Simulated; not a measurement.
Run report: CH$_{5}$NOSW, molecular dynamics (part 1 of 2)

System: CH$_{5}$NOSW.
Method: RKS BLYP-d3bjatm/def2-SVP.

The geometry comes from this level: PBE0-D4/def2-TZVP.

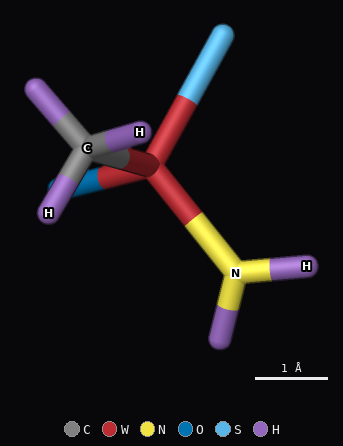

Fig. 1: The starting structure (stick view, seen at a tilt). Sticks mark near contacts. Bond lengths as drawn: C–H 1.09 Å, C–W 2.11 Å, H–N 1.01 Å, N–W 1.93 Å, O–W 1.70 Å and S–W 2.14 Å.

**Input file**
```yaml
crystal:
  periodic: [false, false, false]
  atoms:
    - {symbol: C, position_ang: [-1.521631, -0.232270, 0.238935]}
    - {symbol: W, position_ang: [0.314870, 0.363320, -0.613867]}
    - {symbol: N, position_ang: [1.720767, -0.318602, 0.514667]}
    - {symbol: O, position_ang: [0.336540, -0.366243, -2.148050]}
    - {symbol: S, position_ang: [0.269899, 2.501003, -0.682491]}
    - {symbol: H, position_ang: [-2.350790, 0.110579, -0.384725]}
    - {symbol: H, position_ang: [-1.559311, -1.323870, 0.303313]}
    - {symbol: H, position_ang: [-1.635083, 0.194274, 1.238480]}
    - {symbol: H, position_ang: [2.176475, 0.224931, 1.234321]}
    - {symbol: H, position_ang: [2.248274, -1.153122, 0.299417]}
basis:
  gaussian: {orbitals: def2-SVP}
hamiltonian: {xc: {name: BLYP}, dispersion: d3bjatm}
md: {timestep: 1 fs, n_steps: 50, ensemble: nvt_nose_hoover, temperature: 1500, initial_velocities: maxwell_boltzmann, seed: 377}
```

Launch command:
```bash
dft run in.yaml --threads 4 --pin off --events-out ev --progress --plain --max-ram 10444MiB
```

**What the program printed**
```
Functional definition: BLYP
  name "BLYP"
  cite "Becke, Phys. Rev. A 38, 3098 (1988) doi:10.1103/PhysRevA.38.3098"
  cite "Lee, Yang & Parr, Phys. Rev. B 37, 785 (1988) doi:10.1103/PhysRevB.37.785"
  parameter beta = 0.0042
  parameter a = 0.04918
  parameter b = 0.132
  parameter c = 0.2533
  parameter d = 0.349
  exchange = b88_x(beta = beta)
  correlation = lyp_c(a = a, b = b, c = c, d = d)
1275 factors; their error is unknown
mean field evaluation 1: about -17288.9859 eV, gradient 1.1e2 eV
mean field evaluation 2: about -17064.8311 eV, gradient 2.9e2 eV
mean field evaluation 4: about -17309.9378 eV, gradient 3.3e1 eV
mean field evaluation 8: about -17312.1024 eV, gradient 4.4e0 eV
mean field evaluation 16: about -17312.0766 eV, gradient 1.7e-2 eV
mean field -17312.07657147 eV, -636.2070794545 hartree, gradient 4.7e-5 eV, S^2 0.000000; 0 other end points of the search recorded, 0 dependent functions left out
the calculation of the forces begins
reference -17312.07699217 eV, -636.2070949150 hartree; 28, 28 occupied and 89, 89 virtual orbitals, 1275 factors
md step     0: t =     0.00 fs  T =  1500.0 K  F+E_penalty+E_count = -17312.67524394 eV  E_kin = 1.551120 eV  conserved = -17311.12412395 eV  (32 SCF iters)
these checks for a lower state are left out or cut short: starts, cluster_reference, orbital_swaps, neighbouring_geometries, increment
1275 factors; their error is unknown
mean field -17311.94188295 eV, -636.2021297429 hartree, gradient 2.0e-5 eV, S^2 0.000000; 0 other end points of the search recorded, 0 dependent functions left out
the calculation of the forces begins
reference -17311.94230358 eV, -636.2021452006 hartree; 28, 28 occupied and 89, 89 virtual orbitals, 1275 factors
md step     1: t =     1.00 fs  T =  1384.7 K  F+E_penalty+E_count = -17312.54023281 eV  E_kin = 1.431921 eV  conserved = -17311.10831495 eV  (33 SCF iters, 23 dispersion substeps)
[... from here on the SCF iterations and repeated set-up lines of each step are left out, up to the last step ...]
md step     2: t =     2.00 fs  T =  1147.1 K  F+E_penalty+E_count = -17312.27841725 eV  E_kin = 1.186182 eV  conserved = -17311.09226258 eV  (34 SCF iters, 23 dispersion substeps)
md step     3: t =     3.00 fs  T =   997.3 K  F+E_penalty+E_count = -17312.12425312 eV  E_kin = 1.031329 eV  conserved = -17311.09302183 eV  (35 SCF iters, 23 dispersion substeps)
md step     4: t =     4.00 fs  T =   960.7 K  F+E_penalty+E_count = -17312.08886696 eV  E_kin = 0.993478 eV  conserved = -17311.09561852 eV  (35 SCF iters, 23 dispersion substeps)
md step     5: t =     5.00 fs  T =   997.3 K  F+E_penalty+E_count = -17312.12898076 eV  E_kin = 1.031314 eV  conserved = -17311.09809937 eV  (34 SCF iters, 23 dispersion substeps)
md step     6: t =     6.00 fs  T =  1057.4 K  F+E_penalty+E_count = -17312.19732775 eV  E_kin = 1.093484 eV  conserved = -17311.10456132 eV  (34 SCF iters, 23 dispersion substeps)
md step     7: t =     7.00 fs  T =  1065.5 K  F+E_penalty+E_count = -17312.20752904 eV  E_kin = 1.101860 eV  conserved = -17311.10674632 eV  (34 SCF iters, 23 dispersion substeps)
md step     8: t =     8.00 fs  T =  1014.8 K  F+E_penalty+E_count = -17312.14708375 eV  E_kin = 1.049427 eV  conserved = -17311.09914968 eV  (35 SCF iters, 23 dispersion substeps)
md step     9: t =     9.00 fs  T =   999.4 K  F+E_penalty+E_count = -17312.12797042 eV  E_kin = 1.033480 eV  conserved = -17311.09645296 eV  (35 SCF iters, 23 dispersion substeps)
md step    10: t =    10.00 fs  T =  1046.3 K  F+E_penalty+E_count = -17312.18437718 eV  E_kin = 1.081940 eV  conserved = -17311.10494827 eV  (35 SCF iters, 23 dispersion substeps)
md step    11: t =    11.00 fs  T =  1066.9 K  F+E_penalty+E_count = -17312.20640255 eV  E_kin = 1.103226 eV  conserved = -17311.10631999 eV  (34 SCF iters, 23 dispersion substeps)
md step    12: t =    12.00 fs  T =  1020.2 K  F+E_penalty+E_count = -17312.15529236 eV  E_kin = 1.054968 eV  conserved = -17311.10415570 eV  (35 SCF iters, 23 dispersion substeps)
md step    13: t =    13.00 fs  T =   923.1 K  F+E_penalty+E_count = -17312.05118709 eV  E_kin = 0.954537 eV  conserved = -17311.10118817 eV  (36 SCF iters, 23 dispersion substeps)
md step    14: t =    14.00 fs  T =   810.7 K  F+E_penalty+E_count = -17311.93039915 eV  E_kin = 0.838321 eV  conserved = -17311.09731656 eV  (34 SCF iters, 23 dispersion substeps)
md step    15: t =    15.00 fs  T =   728.9 K  F+E_penalty+E_count = -17311.84411721 eV  E_kin = 0.753774 eV  conserved = -17311.09627697 eV  (35 SCF iters, 23 dispersion substeps)
md step    16: t =    16.00 fs  T =   696.6 K  F+E_penalty+E_count = -17311.81053331 eV  E_kin = 0.720329 eV  conserved = -17311.09685821 eV  (36 SCF iters, 23 dispersion substeps)
md step    17: t =    17.00 fs  T =   716.1 K  F+E_penalty+E_count = -17311.82936537 eV  E_kin = 0.740466 eV  conserved = -17311.09634672 eV  (35 SCF iters, 23 dispersion substeps)
md step    18: t =    18.00 fs  T =   782.6 K  F+E_penalty+E_count = -17311.90430159 eV  E_kin = 0.809244 eV  conserved = -17311.10342885 eV  (36 SCF iters, 23 dispersion substeps)
md step    19: t =    19.00 fs  T =   805.5 K  F+E_penalty+E_count = -17311.93686602 eV  E_kin = 0.832941 eV  conserved = -17311.11335661 eV  (34 SCF iters, 23 dispersion substeps)
md step    20: t =    20.00 fs  T =   727.1 K  F+E_penalty+E_count = -17311.83651096 eV  E_kin = 0.751861 eV  conserved = -17311.09517911 eV  (35 SCF iters, 23 dispersion substeps)
md step    21: t =    21.00 fs  T =   743.8 K  F+E_penalty+E_count = -17311.84717277 eV  E_kin = 0.769160 eV  conserved = -17311.08967641 eV  (36 SCF iters, 23 dispersion substeps)
md step    22: t =    22.00 fs  T =   901.2 K  F+E_penalty+E_count = -17312.03034733 eV  E_kin = 0.931897 eV  conserved = -17311.11147111 eV  (35 SCF iters, 23 dispersion substeps)
md step    23: t =    23.00 fs  T =   968.6 K  F+E_penalty+E_count = -17312.09669458 eV  E_kin = 1.001603 eV  conserved = -17311.10973427 eV  (35 SCF iters, 23 dispersion substeps)
md step    24: t =    24.00 fs  T =   908.7 K  F+E_penalty+E_count = -17312.02342416 eV  E_kin = 0.939707 eV  conserved = -17311.10006310 eV  (35 SCF iters, 23 dispersion substeps)
md step    25: t =    25.00 fs  T =   822.8 K  F+E_penalty+E_count = -17311.93254797 eV  E_kin = 0.850836 eV  conserved = -17311.09970183 eV  (35 SCF iters, 23 dispersion substeps)
md step    26: t =    26.00 fs  T =   742.9 K  F+E_penalty+E_count = -17311.84715962 eV  E_kin = 0.768264 eV  conserved = -17311.09844997 eV  (37 SCF iters, 23 dispersion substeps)
md step    27: t =    27.00 fs  T =   704.3 K  F+E_penalty+E_count = -17311.79972799 eV  E_kin = 0.728275 eV  conserved = -17311.09253173 eV  (37 SCF iters, 23 dispersion substeps)
md step    28: t =    28.00 fs  T =   757.8 K  F+E_penalty+E_count = -17311.86145243 eV  E_kin = 0.783662 eV  conserved = -17311.10049355 eV  (35 SCF iters, 23 dispersion substeps)
md step    29: t =    29.00 fs  T =   804.6 K  F+E_penalty+E_count = -17311.92038938 eV  E_kin = 0.832044 eV  conserved = -17311.11286835 eV  (36 SCF iters, 23 dispersion substeps)
md step    30: t =    30.00 fs  T =   725.5 K  F+E_penalty+E_count = -17311.82734956 eV  E_kin = 0.750222 eV  conserved = -17311.10351161 eV  (34 SCF iters, 23 dispersion substeps)
md step    31: t =    31.00 fs  T =   629.9 K  F+E_penalty+E_count = -17311.71621948 eV  E_kin = 0.651316 eV  conserved = -17311.09301294 eV  (35 SCF iters, 23 dispersion substeps)
md step    32: t =    32.00 fs  T =   657.3 K  F+E_penalty+E_count = -17311.74696741 eV  E_kin = 0.679670 eV  conserved = -17311.09712819 eV  (35 SCF iters, 23 dispersion substeps)
md step    33: t =    33.00 fs  T =   748.7 K  F+E_penalty+E_count = -17311.85141642 eV  E_kin = 0.774241 eV  conserved = -17311.10897302 eV  (35 SCF iters, 23 dispersion substeps)
md step    34: t =    34.00 fs  T =   759.2 K  F+E_penalty+E_count = -17311.85750973 eV  E_kin = 0.785043 eV  conserved = -17311.10645935 eV  (35 SCF iters, 23 dispersion substeps)
md step    35: t =    35.00 fs  T =   688.4 K  F+E_penalty+E_count = -17311.77420862 eV  E_kin = 0.711833 eV  conserved = -17311.09855515 eV  (35 SCF iters, 23 dispersion substeps)
md step    36: t =    36.00 fs  T =   629.1 K  F+E_penalty+E_count = -17311.70714965 eV  E_kin = 0.650529 eV  conserved = -17311.09487047 eV  (35 SCF iters, 23 dispersion substeps)
md step    37: t =    37.00 fs  T =   633.1 K  F+E_penalty+E_count = -17311.71126080 eV  E_kin = 0.654629 eV  conserved = -17311.09694665 eV  (35 SCF iters, 23 dispersion substeps)
md step    38: t =    38.00 fs  T =   666.6 K  F+E_penalty+E_count = -17311.75074259 eV  E_kin = 0.689339 eV  conserved = -17311.10393074 eV  (34 SCF iters, 23 dispersion substeps)
md step    39: t =    39.00 fs  T =   658.8 K  F+E_penalty+E_count = -17311.73692686 eV  E_kin = 0.681284 eV  conserved = -17311.10050921 eV  (36 SCF iters, 23 dispersion substeps)
md step    40: t =    40.00 fs  T =   656.5 K  F+E_penalty+E_count = -17311.72361698 eV  E_kin = 0.678902 eV  conserved = -17311.09198686 eV  (34 SCF iters, 23 dispersion substeps)
md step    41: t =    41.00 fs  T =   735.8 K  F+E_penalty+E_count = -17311.81341593 eV  E_kin = 0.760928 eV  conserved = -17311.10239691 eV  (35 SCF iters, 23 dispersion substeps)
md step    42: t =    42.00 fs  T =   807.3 K  F+E_penalty+E_count = -17311.88619837 eV  E_kin = 0.834853 eV  conserved = -17311.10426667 eV  (35 SCF iters, 23 dispersion substeps)
md step    43: t =    43.00 fs  T =   848.6 K  F+E_penalty+E_count = -17311.91486229 eV  E_kin = 0.877474 eV  conserved = -17311.09363321 eV  (35 SCF iters, 23 dispersion substeps)
md step    44: t =    44.00 fs  T =   943.7 K  F+E_penalty+E_count = -17312.01666534 eV  E_kin = 0.975820 eV  conserved = -17311.10078021 eV  (36 SCF iters, 23 dispersion substeps)
md step    45: t =    45.00 fs  T =  1034.8 K  F+E_penalty+E_count = -17312.11062519 eV  E_kin = 1.070044 eV  conserved = -17311.10467878 eV  (35 SCF iters, 23 dispersion substeps)
md step    46: t =    46.00 fs  T =  1080.3 K  F+E_penalty+E_count = -17312.14394935 eV  E_kin = 1.117161 eV  conserved = -17311.09542046 eV  (36 SCF iters, 23 dispersion substeps)
md step    47: t =    47.00 fs  T =  1154.3 K  F+E_penalty+E_count = -17312.21913126 eV  E_kin = 1.193656 eV  conserved = -17311.09897866 eV  (36 SCF iters, 23 dispersion substeps)
md step    48: t =    48.00 fs  T =  1207.1 K  F+E_penalty+E_count = -17312.28189625 eV  E_kin = 1.248222 eV  conserved = -17311.11240081 eV  (36 SCF iters, 23 dispersion substeps)
md step    49: t =    49.00 fs  T =  1115.6 K  F+E_penalty+E_count = -17312.17308016 eV  E_kin = 1.153578 eV  conserved = -17311.10343223 eV  (35 SCF iters, 23 dispersion substeps)
these checks for a lower state are left out or cut short: starts, cluster_reference, orbital_swaps, neighbouring_geometries, increment
1275 factors; their error is unknown
mean field -17311.43194558 eV, -636.1833898902 hartree, gradient 2.0e-5 eV, S^2 0.000000; 0 other end points of the search recorded, 0 dependent functions left out
the calculation of the forces begins
reference -17311.43236793 eV, -636.1834054111 hartree; 28, 28 occupied and 89, 89 virtual orbitals, 1275 factors
1275 factors; their error is unknown
mean field -17311.43194558 eV, -636.1833898902 hartree, gradient 2.2e-5 eV, S^2 0.000000; 1 other end points of the search recorded, 0 dependent functions left out
the calculation of the forces begins
reference -17311.43236793 eV, -636.1834054110 hartree; 28, 28 occupied and 89, 89 virtual orbitals, 1275 factors
md step    50: t =    50.00 fs  T =  1000.5 K  F+E_penalty+E_count = -17312.03201506 eV  E_kin = 1.034624 eV  conserved = -17311.08613566 eV  (35 SCF iters, 23 dispersion substeps)
```

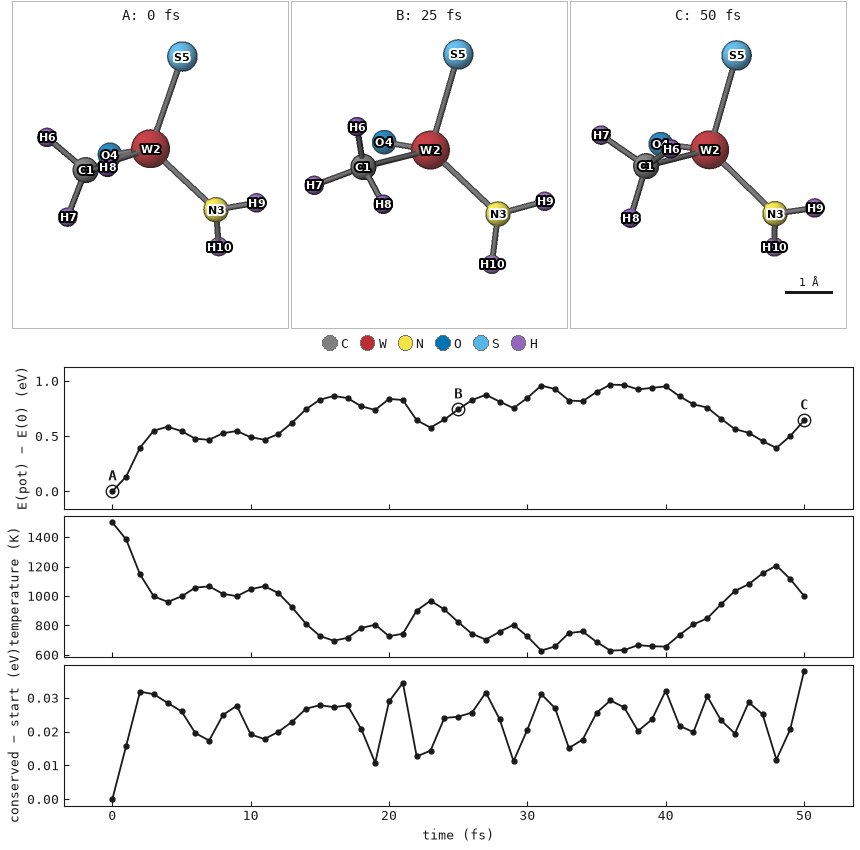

Fig. 2: Frames of the molecular dynamics (ball-and-stick, seen at a tilt) above the curves, on which the letters mark them. The trajectory kept here has 51 frames over 50 fs. The temperature starts at 1500 K, ranges from 629 to 1500 K and averages 816 K over the second half. The potential energy ends 0.643 eV above its first value. The conserved quantity stays within 0.038 eV. After an unweighted best fit of the last frame on the first, the root-mean-square displacement is 0.92 Å, and H6 has moved furthest (1.66 Å).

```
Total energy: -17312.03243741 eV, -636.2054575576 hartree
Atom 0 at    -1.502848    -0.139151     0.228495 Å, force    -2.067127    -0.155904     0.158297 eV/Å
Atom 1 at     0.349223     0.346268    -0.604126 Å, force    -0.337602     0.218830    -1.960621 eV/Å
Atom 2 at     1.696648    -0.314182     0.684929 Å, force    -2.002356     4.292741     1.534723 eV/Å
Atom 3 at     0.182655    -0.254739    -2.260146 Å, force     0.663276    -0.205394     1.536048 eV/Å
Atom 4 at     0.159900     2.490616    -0.762765 Å, force     0.180477     0.450758     0.321398 eV/Å
Atom 5 at    -1.654073     0.614107     1.118025 Å, force    -0.105129    -1.365262    -1.213853 eV/Å
Atom 6 at    -2.318002     0.042805    -0.637474 Å, force     1.375445    -0.252841     1.843415 eV/Å
Atom 7 at    -1.572307    -1.259426     0.563459 Å, force     0.073761     1.598328    -0.361135 eV/Å
Atom 8 at     2.046659     0.258418     1.524640 Å, force    -0.251672    -1.234620    -1.453327 eV/Å
Atom 9 at     2.164303    -1.103604     0.436293 Å, force     2.470928    -3.346636    -0.404943 eV/Å
Dipole moment:     0.295159    -0.414839     0.783758 e Å
```

**Trajectory as extended XYZ (Å, eV, eV/Å), 20 of the 51 frames kept, from step=0 to step=50**
```
10
Properties=species:S:1:pos:R:3:forces:R:3 step=0 time_fs=0.0 energy=-17312.67524 temperature=1500.0
C    -1.5216   -0.2323    0.2389    0.0812   0.0369  -0.0432
W     0.3149    0.3633   -0.6139   -0.2212   0.0214   1.1278
N     1.7208   -0.3186    0.5147   -0.0944  -0.0548   0.1571
O     0.3365   -0.3662   -2.1481   -0.0022  -0.8271  -1.8416
S     0.2699    2.5010   -0.6825   -0.0361   1.2384  -0.0539
H    -2.3508    0.1106   -0.3847   -0.4281   0.1635  -0.3002
H    -1.5593   -1.3239    0.3033   -0.0266  -0.5334   0.0314
H    -1.6351    0.1943    1.2385   -0.0687   0.2086   0.5013
H     2.1765    0.2249    1.2343    0.3816   0.3513   0.5360
H     2.2483   -1.1531    0.2994    0.4145  -0.6046  -0.1148
10
Properties=species:S:1:pos:R:3:forces:R:3 step=3 time_fs=3.0 energy=-17312.12425 temperature=997.3
C    -1.5266   -0.2240    0.2571   -0.9239  -2.3354  -1.0706
W     0.3191    0.3626   -0.6151   -0.0912  -0.4018   2.1766
N     1.7220   -0.3388    0.5381    0.4153   3.3009   1.6990
O     0.3253   -0.3341   -2.1554   -0.1031  -1.1191  -2.3040
S     0.2574    2.4912   -0.6918    0.0370   1.5255  -0.0164
H    -2.3330    0.3331   -0.3167    0.3184  -0.8790   0.0453
H    -1.6468   -1.4752    0.2247    0.0813   3.0447  -0.1080
H    -1.6992    0.1010    1.2747    0.2383   0.1687   0.9941
H     2.2221    0.4189    1.1923   -0.9408  -2.3860  -1.4939
H     2.1786   -1.2171    0.4092    0.9685  -0.9183   0.0780
```

Time and hardware: a run of the calculation behind this (10 atoms in its input) needed 65 s of wall time on 4 threads of Arm Neoverse V2. The host was shared, and the program was a development build.
